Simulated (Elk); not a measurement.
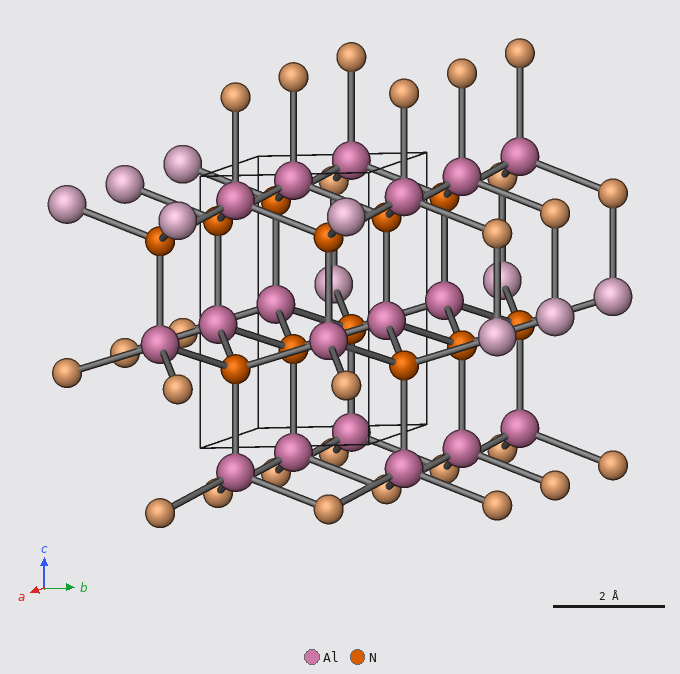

Figure 1. The input geometry (ball-and-stick view of the cell of the calculation, repeated 3 × 2 × 1, seen slightly off an axis; neighbours outside the cell are drawn fainter).

Run report: AlN, single-point calculation

AlN (P6₃mc, 4 atoms in the cell), computed with DFT, LDA (Perdew-Wang), all-electron APW+lo, Dirac cores, scalar-relativistic bands; ground state, no spin polarisation (Elk 11.2.3 (patched build)).

The structure derives from an entry of the Crystallography Open Database.

Standard output:
```
┌─────────────────────────────────┐
│ Elk code version 11.2.3 started │
└─────────────────────────────────┘

┌──────────────────┐
│ Current task : 0 │
└──────────────────┘

Info(findsymcrys): atomic basis shift (lattice) :
  0.6666666667      0.3333333333       0.000000000
See GEOMETRY.OUT for new atomic positions

Warning(gndstate): core states of species 1 leak from the muffin-tin :   0.4257539279E-02

┌──────────────────┐
│ Elk code stopped │
└──────────────────┘
```

INFO.OUT (set-up, first and last loops):
```
┌─────────────────────────┐
│ Elk code version 11.2.3 │
└─────────────────────────┘

All units are atomic (Hartree, Bohr, etc.)

┌─────────────────────────────────────────────────┐
│ Ground-state run starting from atomic densities │
└─────────────────────────────────────────────────┘

Lattice vectors :
   5.882717426       0.000000000       0.000000000
  -2.941358713       5.094582734       0.000000000
   0.000000000       0.000000000       9.412725827

Reciprocal lattice vectors :
   1.068075322      0.6166535745      -0.000000000
   0.000000000       1.233307149       0.000000000
   0.000000000      -0.000000000      0.6675202723

Unit cell volume      :    282.0993048
Brillouin zone volume :   0.8793010447

Muffin-tin inner radius fraction :   0.1000000000E-01

Nuclei treated as point charges

Species : 1 (Al)
 parameters loaded from : Al.in
 name : aluminium
 nuclear charge    :   -13.00000000
 electronic charge :    13.00000000
 atomic mass :    49184.33496
 muffin-tin radius :    1.790000000
 number of radial points in muffin-tin :    597
 inner part over the whole radius :   0.9573586387E-02
 number on inner part of muffin-tin    :    417
 approximate nuclear radius :   0.5839653600E-04
 number of mesh points to nuclear radius :    197
 atomic positions (lattice), magnetic fields (Cartesian) :
  1 :   0.00000000  0.00000000  0.00000000    0.00000000  0.00000000  0.00000000
  2 :   0.33333333  0.66666667  0.50000000    0.00000000  0.00000000  0.00000000

Species : 2 (N)
 parameters loaded from : N.in
 name : nitrogen
 nuclear charge    :   -7.000000000
 electronic charge :    7.000000000
 atomic mass :    25532.65216
 muffin-tin radius :    1.470000000
 number of radial points in muffin-tin :    449
 inner part over the whole radius :   0.9543553864E-02
 number on inner part of muffin-tin    :    309
 approximate nuclear radius :   0.4939692610E-04
 number of mesh points to nuclear radius :    139
 atomic positions (lattice), magnetic fields (Cartesian) :
  1 :   0.00000000  0.00000000  0.38000000    0.00000000  0.00000000  0.00000000
  2 :   0.33333333  0.66666667  0.88000000    0.00000000  0.00000000  0.00000000

Total number of atoms per unit cell :    4
Total muffin-tin volume :    74.65984050
 ratio of muffin-tin to unit cell volume :   0.2646580095

Spin treatment :
 spin-unpolarised

Number of Bravais lattice symmetries :   24
Number of crystal symmetries         :   12
Crystal has no inversion symmetry
Complex Hermitian eigensolver will be used

k-point grid :      8     8     4
k-point offset :    0.000000000       0.000000000       0.000000000
k-point set is reduced with full crystal symmetry group
Total number of k-points :       40

Muffin-tin radius times maximum |G+k| :    7.500000000
 using average radius
Maximum |G+k| for APW functions       :    4.601226994
Maximum (1/2)|G+k|²                   :    10.58564492
Maximum |G| for potential and density :    14.00000000
Constant for pseudocharge density :    6
 order of it for each species :   13  13
 order of it for pair densities of each species (exact exchange by exxq0 0: 14) :   13   9
Radial integration step length :    4

G-vector grid sizes :     27    27    42
Number of G-vectors :    13055

Maximum angular momentum used for
 APW functions            :    9
 outer part of muffin-tin :    7
 inner part of muffin-tin :    2

Total nuclear charge    :   -40.00000000
Total core charge       :    12.00000000
Total valence charge    :    28.00000000
Total excess charge     :    0.000000000
Total electronic charge :    40.00000000

Effective Wigner radius, rₛ :    1.189646155

Number of empty states         :     20
Total number of valence states :     35
Total number of core states    :     12

Third-order local-orbitals added for an l without core states : T
Total number of local-orbitals :     56

Exchange-correlation functional :      3     0     0
 Perdew-Wang/Ceperley-Alder, Phys. Rev. B 45, 13244 (1992)
 gradient requirement :    0
 local density approximation (LDA)

Smearing type :    3
 Fermi-Dirac
Smearing width :   0.1000000000E-02
Effective electronic temperature (K) :    315.7750248

Mixing type :    3
 Broyden mixing, J. Phys. A: Math. Gen. 17, L317 (1984)

Kohn-Sham potential initialised from atomic data

┌──────────────────────────────┐
│ Self-consistent loop started │
└──────────────────────────────┘

┌─────────────────┐
│ Loop number : 1 │
└─────────────────┘

Energies :
 Fermi                       :     0.74676474398074E-01
 sum of occupied eigenvalues :     -313.94348283150
 electron kinetic            :      594.61038092567
 core electron kinetic       :      446.22946412956
 Coulomb                     :     -1138.7254832289
 Coulomb potential           :     -838.17298952993
 nuclear-nuclear             :     -138.41854329942
 electron-nuclear            :     -1165.9808556308
 Hartree                     :      165.67391570135
 Madelung                    :     -719.63898846392
 xc potential                :     -70.380874227247
 exchange                    :     -46.157263943561
 correlation                 :     -2.9777749738975
 electron entropic           :    -0.20616657662733E-11
 total energy                :     -593.25014122067

Charges :
 core                        :    12.00000000
 valence                     :    28.00000000
 interstitial                :    6.457068340
 muffin-tins (core leakage)
  species : 1 (Al)
   atom 1                    :    10.52764043     (  0.4485071692E-02)
   atom 2                    :    10.52764043     (  0.4485071692E-02)
  species : 2 (N)
   atom 1                    :    6.243825405     (  0.5552975289E-05)
   atom 2                    :    6.243825405     (  0.5552975289E-05)
 total in muffin-tins        :    33.54293166
 total calculated charge     :    39.99094339
 total charge                :    40.00000000
 error                       :   0.9056613602E-02

[... loops left out ...]

┌──────────────────┐
│ Loop number : 14 │
└──────────────────┘

Energies :
 Fermi                       :     0.23846776998921
 sum of occupied eigenvalues :     -310.55829289488
 electron kinetic            :      592.63464915707
 core electron kinetic       :      446.38196140310
 Coulomb                     :     -1136.8841954612
 Coulomb potential           :     -839.05410714908
 nuclear-nuclear             :     -138.41854329942
 electron-nuclear            :     -1161.3627582503
 Hartree                     :      162.89710608853
 Madelung                    :     -717.35714188663
 xc potential                :     -64.138834902871
 exchange                    :     -45.643525743056
 correlation                 :     -2.9527642478718
 electron entropic           :    -0.19993249456887E-11
 total energy                :     -592.84583629503

Charges :
 core                        :    12.00000000
 valence                     :    28.00000000
 interstitial                :    7.379233797
 muffin-tins (core leakage)
  species : 1 (Al)
   atom 1                    :    10.68200258     (  0.4257539279E-02)
   atom 2                    :    10.68200258     (  0.4257539279E-02)
  species : 2 (N)
   atom 1                    :    5.628380525     (  0.5679297806E-05)
   atom 2                    :    5.628380525     (  0.5679297806E-05)
 total in muffin-tins        :    32.62076620
 total calculated charge     :    39.99141914
 total charge                :    40.00000000
 error                       :   0.8580855440E-02

┌──────────────────────────────┐
│ Self-consistent loop stopped │
└──────────────────────────────┘

Warning : core states of species 1 leak from the muffin-tin :   0.4257539279E-02

Wrote STATE.OUT
```

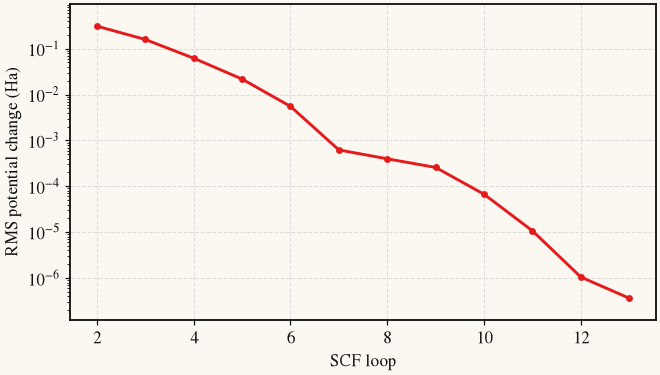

Figure 2. Convergence of the self-consistent field: RMS potential change against the SCF loop. The residual falls at every step.

This output came from the following input.

Input (elk.in):
```
tasks
  0

xctype
  3

rgkmax
  7.5

gmaxvr
  14.0

lmaxapw
  9

lmaxo
  7

lmaxi
  2

nrmtscf
  1.5

lradstp
  4

nempty
  5

epspot
  1e-06

epsengy
  0.0001

maxscl
  150

swidth
  0.001

sppath
  './'

avec
  5.88271742598 0.00000000000 0.00000000000
  -2.94135871298 5.09458273418 0.00000000000
  0.00000000000 0.00000000000 9.41272582676

atoms
  2
  'Al.in'
  2
  0.333333333333 0.666666666667 0.000000000000   0.000 0.000 0.000
  0.666666666667 0.333333333333 0.500000000000   0.000 0.000 0.000
  'N.in'
  2
  0.333333333333 0.666666666667 0.380000000000   0.000 0.000 0.000
  0.666666666667 0.333333333333 0.880000000000   0.000 0.000 0.000

ngridk
  8 8 4
```

Launched with:
```bash
OMP_NUM_THREADS=2 elk
```

Key numbers:

```tsv
quantity	value
outcome	converged
space group (tolerance 0.01 Å)	P6₃mc (186)
total energy	−592.845836 hartree
Fermi energy	0.238468 hartree
gap on the k-point mesh	4.24 eV
hardware	2 threads of Arm Neoverse V1, 24 GiB of memory available, shared host
wall time	68 s (CPU time 2.2 min)
peak memory	0.1 GiB
```

The program warns: core states of species 1 leak from the muffin-tin.
